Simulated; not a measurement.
This input was run:

```
crystal:
  lattice:
    - [2.17996411, -1.25860338, 8.36955806]
    - [-2.17996411, 1.25860338, 4.18477903]
    - [2.17996411, 3.77581014, 0.0]
  atoms:
    - { symbol: Fe, position: [0.0, 0.0, 0.0] }
    - { symbol: Fe, position: [0.5, 0.0, 0.5] }
    - { symbol: Fe, position: [0.0, 0.5, 0.5] }
    - { symbol: Fe, position: [0.5, 0.5, 0.0] }
    - { symbol: C, position: [0.25, 0.25, 0.0] }
    - { symbol: C, position: [0.75, 0.25, 0.5] }
    - { symbol: C, position: [0.25, 0.75, 0.5] }
    - { symbol: C, position: [0.75, 0.75, 0.0] }
    - { symbol: O, position: [0.3943, 0.9614, 0.1443] }
    - { symbol: O, position: [0.8943, 0.9614, 0.6443] }
    - { symbol: O, position: [0.1057, 0.5386, 0.1443] }
    - { symbol: O, position: [0.6057, 0.5386, 0.6443] }
    - { symbol: O, position: [0.25, 0.25, 0.7114] }
    - { symbol: O, position: [0.75, 0.25, 0.2114] }
    - { symbol: O, position: [0.1057, 0.0386, 0.3557] }
    - { symbol: O, position: [0.6057, 0.0386, 0.8557] }
    - { symbol: O, position: [0.3943, 0.4614, 0.3557] }
    - { symbol: O, position: [0.8943, 0.4614, 0.8557] }
    - { symbol: O, position: [0.25, 0.75, 0.7886] }
    - { symbol: O, position: [0.75, 0.75, 0.2886] }
kpoints:
  mp_grid: { grid: [3, 5, 4], shift: [0.5, 0.0, 0.0] }
magnetization:
  spin_polarized: true
scf:
  occupations: { method: fermi_dirac }
  lower_state_search: "off"
  max_iter: 200
hamiltonian:
  pseudopotentials: { kind: paw }
  xc: pbe
  hubbard:
    projectors: all-electron-ortho-atomic
    sites: [{ species: Fe, l: d, u_eff: 4.8 }]
basis:
  ecutwfc: 420
  fft_grid_basis: typed
output:
  forces: true
  stress: true
  eigenvalues: true
  bader: true
  populations: true
  elf: true
  write_potential: true
  volumetric_format: npy
  dos:
    e_range: [-12, 8]
    de: 0.05
    projected: { site_lists: { C: [C], Fe: [Fe], O: [O] } }
checkpoint:
  read: saved_state
```

How will the Fe d shell be filled?

Counting eigenvalues over 0.6 as filled, Fe has 6 filled d states (d⁶), 3 up and 3 down, low spin; the eigenvalues sum to 6.6. The small eigenvalues come from mixing with neighbours' orbitals.

The atoms aren't at rest in this cell (largest force 0.3 eV/Å), so the relaxed material can differ. The run started without moments. The cell is at 61 GPa in this functional.

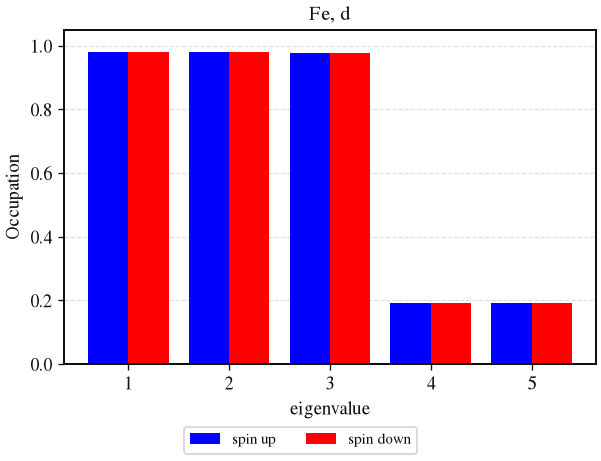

Eigenvalues of the local occupation matrix of the d shell (Löwdin-orthogonalised atomic projectors).

The picture comes from a calculation with the program.

Timing: the run behind this (20 atoms in its input) took 39 s on 4 threads (processor not recorded). The program was a development build.
